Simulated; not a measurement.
# O_i (8-fold void) in Al2O3 (R-3c), charge 0, part 2 of 2

Wanted: the geometry of O_i (8-fold void) at charge 0 in Al2O3 (R-3c), and the states that it brings. We take a cell of 80 host atoms with 1 O put in.

Plane-wave PAW DFT, PBEsol; relaxation and single points of a defect supercell.

So far: The starting structure; Relaxation, PBEsol.

## Step 2: Relaxation, PBEsol (continued)

Level of this step: plane-wave PAW DFT, PBEsol; relaxation of all atoms of a defect supercell.

Relaxation path:

| step | energy less that of the first step (eV) | largest force component (eV/Å) |
| --- | --- | --- |
| 1 | 0.0000 | 3.3158 |
| 2 | -2.8453 | 1.4232 |
| 3 | -3.8191 | 0.8167 |
| 4 | -3.9096 | 0.0552 |
| 5 | -3.9096 | 0.0548 |
| 6 | -3.9116 | 0.0249 |
| 7 | -3.9122 | 0.0190 |
| 8 | -3.9745 | 1.0882 |
| 9 | -3.9662 | 0.4020 |
| 10 | -4.1728 | 1.0141 |
| 11 | -4.4259 | 1.3080 |
| 12 | -4.7015 | 1.3592 |
| 13 | -4.8841 | 3.7620 |
| 14 | -5.4262 | 2.5069 |
| 15 | -5.8680 | 0.8016 |
| 16 | -5.9721 | 0.3453 |
| 17 | -6.0271 | 0.8087 |
| 18 | -6.0628 | 1.3660 |
| 19 | -6.3444 | 0.5724 |
| 20 | -6.3807 | 0.1393 |
| 21 | -6.3822 | 0.0182 |
| 22 | -6.3822 | 0.0182 |

Relaxation step 9 was tried and not accepted.

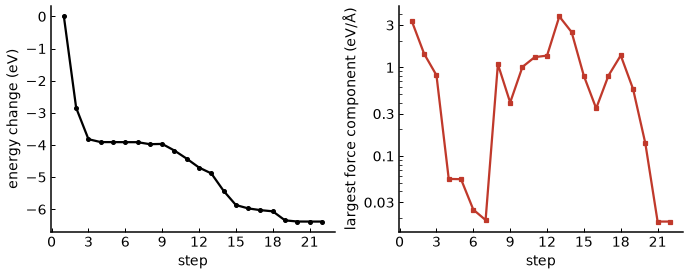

Energy and largest force along the relaxation.

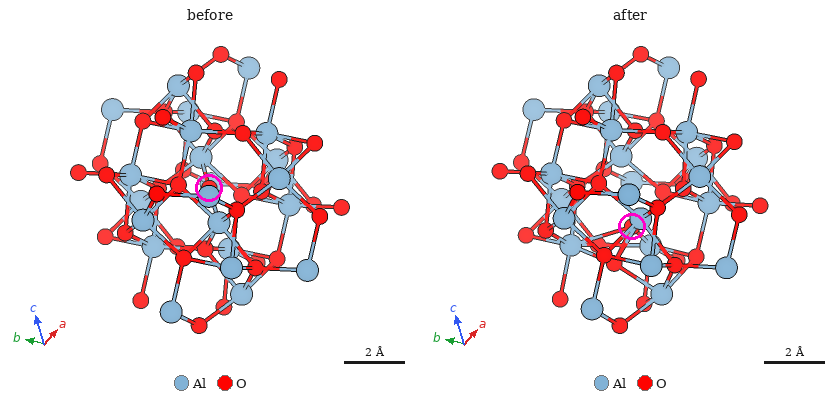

Before and after: the atoms that start within 5 Å of the centre. O81, which moves most, is ringed if it is among them.

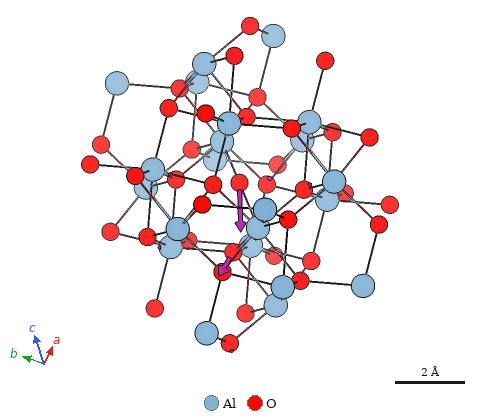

Displacements in the relaxation from the typed sites near the centre, scaled, the mean shift taken out; the longest in the cell stands for 1.35 Å.

The atoms that moved most (Å, from the sites as typed, ahead of the random displacement, the mean shift of all atoms taken out):

| atom | dx | dy | dz | length |
| --- | --- | --- | --- | --- |
| O81 | -0.302 | 1.179 | -0.582 | 1.349 |
| O36 | -0.519 | 0.155 | -0.476 | 0.721 |
| Al12 | 0.083 | -0.108 | -0.015 | 0.137 |
| O75 | 0.074 | -0.002 | 0.105 | 0.129 |
| Al31 | -0.104 | 0.001 | 0.042 | 0.113 |
| Al74 | 0.068 | -0.005 | 0.082 | 0.106 |
| O59 | 0.088 | -0.056 | -0.004 | 0.104 |
| O28 | -0.051 | -0.040 | 0.074 | 0.098 |

The largest force component ends at 0.0182 eV/Å, within the tolerance of 0.02 eV/Å. The energy fell by 6.38 eV, counted from the randomly displaced start.

Neighbours of O81 at the end:

| atom | distance (Å) |
| --- | --- |
| O36 | 1.463 |
| Al12 | 1.861 |
| Al74 | 1.919 |
| O75 | 2.219 |
| Al31 | 2.234 |
| O60 | 2.455 |
| O28 | 2.459 |
| O59 | 2.467 |

Among the atoms that came to bonding distance: O36–O81 1.46 Å (from 2.04).

## Step 3: Single point

Defect states can disperse in a cell of this size, so the energy is taken again at a 2×2×2 shifted mesh, on the relaxed structure. This run also reports how far each state near the gap is spread.

The sampling is now a 2×2×2 shifted mesh.

The input, q0.point/input.yaml:

```yaml
crystal:
  checkpoint: "../q0.relax_smeared.run"
  host: checkpoint
basis:
  ecutwfc: 420
  xc_grid: 2
hamiltonian:
  xc: pbesol
kpoints:
  mp_grid: { grid: [2, 2, 2], shift: [0.5, 0.5, 0.5] }
scf:
  occupations: { method: fermi_dirac, width: 0.01 }
  max_iter: 80
output:
  forces: true
  eigenvalues: true
  charged_corrections:
    epsilon: [3.3, 3.3, 3.26]
    static_epsilon: [9.72, 9.72, 11.81]
    defect_position: [0.494839, 0.495925, 0.009237]
  eigenstates: { localisation: true }
  populations: true
  band_densities: [{ bands: [v1, v1] }, { bands: [c1, c1] }]
  write_density: true
  write_potential: true
  volumetric_format: npy
checkpoint:
  read: "../q0.relax_smeared.run"
  write: "../q0.point.run"
  compress: false
  write_wavefunctions: false
  write_every: 100000
```

Run with:

```console
$ dft run input.yaml --threads 8 --pin off --max-ram 22609MiB --backend cpu --events-out ev --progress --plain --runs-dir out
```

Numbers of over 12 decimals in the logs are rounded to 6 here.

What it wrote:

```text
[...]
crystal.checkpoint: the structure is that of <dir>, a `relax` run, at its step 22: its result, under pbesol at a charge of 0 e; 81 atoms read, 0 with a starting moment; crystal.structure_sha256 for this input is
[...]
Crystal: 81 atoms, lattice volume = 684.980 Å³
Basis set: ecut = 420 eV, 13367 PW (Γ), exchange–correlation on 144×144×144 points (8 copies of the dense FFT grid, shifted against one another)
Bands: 276, of which v1, the nominal top of the filled ones, is band 195 counted from 1 (194 counted from 0)
Symmetry: 1 space group operations
[...]
k-points: 4 of 8 (time reversal used)
[...]
SCF iter   6: F=-44385.512878 eV  HF=-44385.512878 eV  |F-HF|=7.57e-10  |Δ(HF+E_count)|=   3.41e-9  Δρ=5.75e-7  dr2=1.58e-9  ethr=3.08e-12  ⟨swp⟩=11.2  Hψ=7108  notcnv=0
SCF 1 converged in 6 iterations: F = -44385.512878 eV  dr2 = 1.58e-9
[...]
SCF converged after 6 iterations
Free energy (F): -44385.512878 eV
[...]
Internal energy: -44385.512878 eV  (E = F + TS)
E sigma→0 (E₀):  -44385.512878 eV
Fermi energy:    10.739023 eV
[...]
--- Forces (eV/Å), atoms counted from 1 ---
  atom   1  Al     0.00154385     0.00293709     0.00408387
  atom   2  Al     0.00064642    -0.00167769    -0.00336376
  [... 7 atoms left out ...]
  atom  10  O     -0.00566407    -0.00114703    -0.00089267
  [... 1 atom left out ...]
  atom  12  Al     0.00302690     0.00351181    -0.00575799
  [... 15 atoms left out ...]
  atom  28  O     -0.00262733     0.00590768     0.00224250
  [... 7 atoms left out ...]
  atom  36  O     -0.00843200     0.00667896    -0.04557005
  [... 10 atoms left out ...]
  atom  47  O     -0.00264561    -0.00890829     0.00078607
  [... 11 atoms left out ...]
  atom  59  O      0.00063455    -0.02568736    -0.00605113
  [... 3 atoms left out ...]
  atom  63  Al    -0.00653538    -0.00375985     0.00663238
  [... 11 atoms left out ...]
  atom  75  O      0.01509387     0.00399540     0.00424490
  [... 5 atoms left out ...]
  atom  81  O      0.01440979    -0.00883316     0.04446062
  max |Σ_I F_I| component: 1.96e-6 eV/Å
--- Band table (eV) ---
[...]
[... further k-points left out ...]
--- Löwdin populations: 81 sites ---
  site symbol       q [e]
     0     Al      1.7346
     1     Al      1.7364
  [... 7 atoms left out ...]
     9      O      6.7801
  [... 1 atom left out ...]
    11     Al      1.7230
  [... 15 atoms left out ...]
    27      O      6.7774
  [... 7 atoms left out ...]
    35      O      6.3987
  [... 10 atoms left out ...]
    46      O      6.7765
  [... 11 atoms left out ...]
    58      O      6.7846
  [... 3 atoms left out ...]
    62     Al      1.7345
  [... 11 atoms left out ...]
    74      O      6.7743
  [... 5 atoms left out ...]
    80      O      6.3988
  spilling = 0.008085 (of n_electrons = 390.000000)
--- Band densities, each state counted as filled ---
  window                                       electrons  max residual (eV)  cut levels
  bands: [v1, v1]                               2.000000             3.5e-9           0
  bands: [c1, c1]                               2.000000             2.4e-5           0
```

Elapsed: 36 s, on 8 threads of Arm Neoverse V2, shared host; peak memory 3.7 GiB; 4.6 min of CPU time.

The column dr2 measures how far the density is from self-consistency, as an energy; F and HF (Harris–Foulkes) agree once it is small.

Under PBEsol at a 2×2×2 shifted mesh the largest force component on this structure is 0.05 eV/Å.

From eigenstates.tsv, first k-point; energies on the run's zero. The participation number counts the atoms that a state is spread over, of 81; bands count from 0.

| spin | band | energy (eV) | occupation | participation | largest share on | share |
| --- | --- | --- | --- | --- | --- | --- |
| both | 189 | 7.428 | 2.00 | 43.2 | O40 | 0.04 |
| both | 190 | 7.449 | 2.00 | 44.3 | O7 | 0.04 |
| both | 191 | 7.607 | 2.00 | 50.3 | O46 | 0.03 |
| both | 192 | 7.621 | 2.00 | 49.4 | O38 | 0.03 |
| both | 193 | 8.087 | 2.00 | 6.6 | O81 | 0.25 |
| both | 194 | 8.216 | 2.00 | 5.7 | O36 | 0.28 |
| both | 195 | 13.251 | 0.00 | 2.8 | O36 | 0.42 |
| both | 196 | 14.059 | 0.00 | 79.9 | O57 | 0.02 |
| both | 197 | 15.529 | 0.00 | 78.4 | Al73 | 0.02 |
| both | 198 | 16.451 | 0.00 | 51.2 | Al12 | 0.04 |
| both | 199 | 16.578 | 0.00 | 64.2 | Al52 | 0.03 |

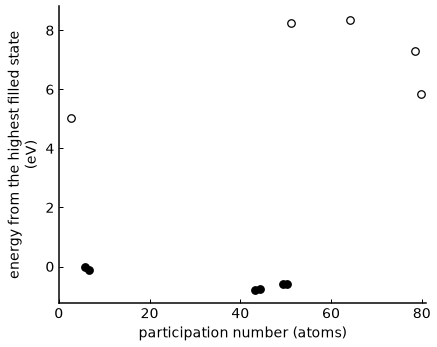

States next to the filling edge at the first k-point: energy against spread. Filled marks are occupied, open marks empty.

Under PBEsol at the first k-point of a 2×2×2 shifted mesh, the highest filled state is spread over 6 of 81 atoms, and the lowest empty one, 5.03 eV above it, is spread over 3 of 81 atoms.

Löwdin populations of the atoms near the centre, and their excess over far atoms of the same element, which can also hold differences between inequivalent host sites (the log counts sites from 0):

| atom | distance from the centre (Å) | electrons | excess |
| --- | --- | --- | --- |
| O81 | 1.35 | 6.399 | -0.381 |
| O47 | 1.94 | 6.776 | -0.003 |
| Al12 | 1.94 | 1.723 | -0.011 |
| Al63 | 1.95 | 1.735 | 0.001 |
| O10 | 1.95 | 6.780 | 0.001 |
| O59 | 2.06 | 6.785 | 0.005 |
| O28 | 2.07 | 6.777 | -0.002 |
| O75 | 2.14 | 6.774 | -0.005 |

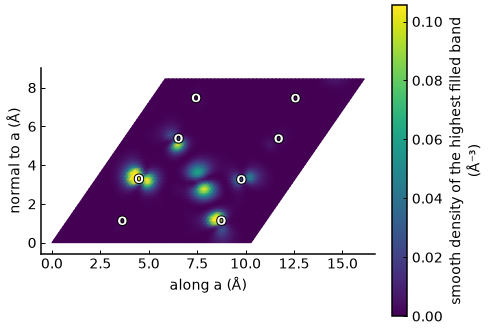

Smooth density of the highest filled band in the ac plane at fractional y = 0.496, through the centre, with atoms of O within 0.45 Å of it.

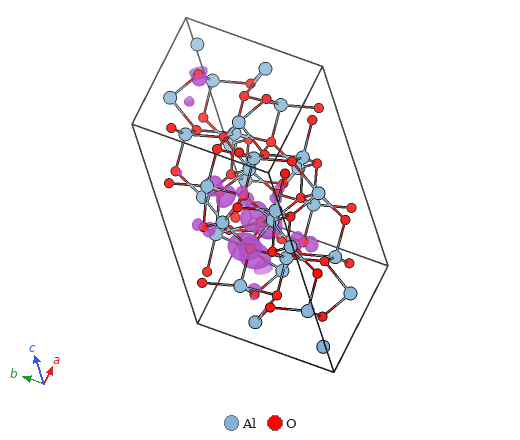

Surface of smooth density of the highest filled band = 0.034 Å⁻³, which holds about 70 % of the integral of its size. Bonds to atoms that aren't drawn are left out.

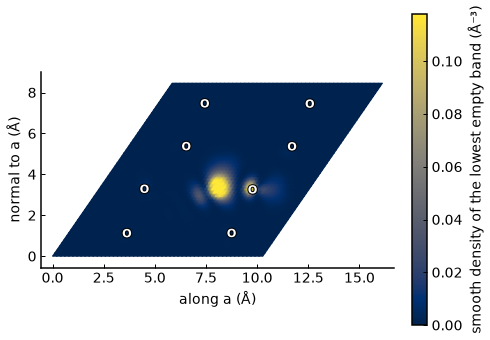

Smooth density of the lowest empty band in the ac plane at fractional y = 0.496, through the centre, with atoms of O within 0.45 Å of it.

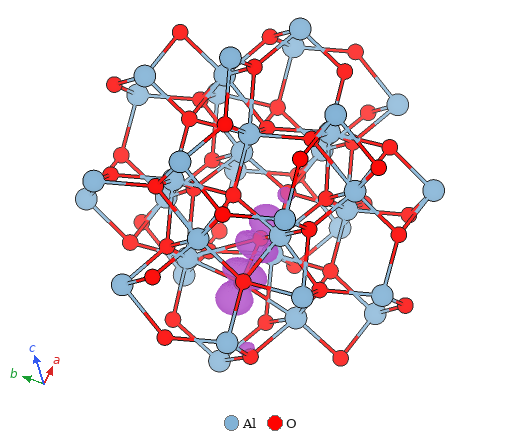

Surface of smooth density of the lowest empty band = 0.12 Å⁻³, which holds about 70 % of the integral of its size. Atoms within 5.5 Å of the centre are drawn.

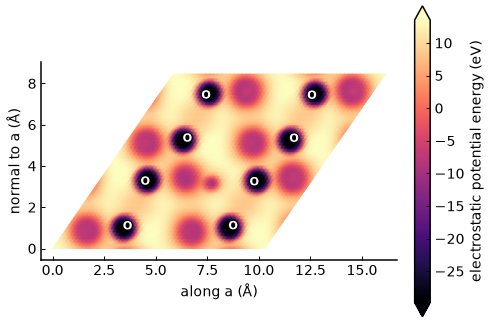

Electrostatic potential energy in the ac plane at fractional y = 0.496, through the centre, with atoms of O within 0.45 Å of it. With pseudopotentials it is smooth inside the atoms' cores, unlike the true potential.

From the caveats of place-levels on the PBEsol run of this state at a 2×2×2 shifted mesh, each cut to its opening words:

- charge 0: the far atoms show a dipole or second moment of the defect's charge, for which the correction takes or leaves out 0.062 eV: further moments aren't read, and [...]
- charge 0: its displacements don't fall off away from the defect: farther atoms stand 0.013 Å off the host's places

## Step 4: What came out

* charge: 0
* total moment: none, the run has no spin polarisation
* energy gained in the first finished relaxation of this state as set up: 6.38 eV, from the start as set up
* largest displacement from the places given at the start: 1.35 Å
* neighbours of O81: O 1.46, Al 1.86, Al 1.92, O 2.22, Al 2.23, O 2.46, O 2.46, O 2.47 Å
* highest filled state at the first k-point: spread over 6 of 81 atoms
* lowest empty state at the first k-point: 5.03 eV above it, spread over 3 of 81 atoms

In words: At charge 0 the cell relaxes by 6.38 eV from its start (a figure that depends in part on that start) in its first finished relaxation; after the last one (PBEsol) atoms stand up to 1.35 Å from the places given at the start; at the first k-point the highest filled state is spread over 6 of 81 atoms and the lowest empty one lies 5.03 eV above it. place-levels (PBEsol) holds charge 0 at 0 μB (lowest) and 2 μB (1.77 eV over the lowest), and puts (+1/0) at 0.37 eV and (0/−1) at 4.07 eV (no change of the lowest state) above the valence top, with a gap of 6.03 eV. The energy fell by 6.382 eV from the randomly displaced start; against the sites as typed, O81 ends farthest off, by 1.35 Å, once the mean shift is taken out. O81 ends 1.35 Å from where it was put, so the defect's name tells the start alone. Fixed occupations did not converge here, and a width of 0.01 eV did. Limits: PBEsol makes the gap too small and tends to spread out bound carriers.

[Logs are printed without paths, hosts, clocks, repeated set-up lines and the standing remarks that a program may print on its own settings, such as how far it seeks lower states.]

[Hosts, paths, dates, database ids (printed as entryN), source tags and the programs' standing remarks are cut or masked in the printed files.]

[A defect's name tells the site on which it was built; relaxed atoms can leave that site.]

[For some hosts the program warned that the k-mesh of the response run may be too coarse for force constants and the static dielectric constant; such warnings are not shown here.]
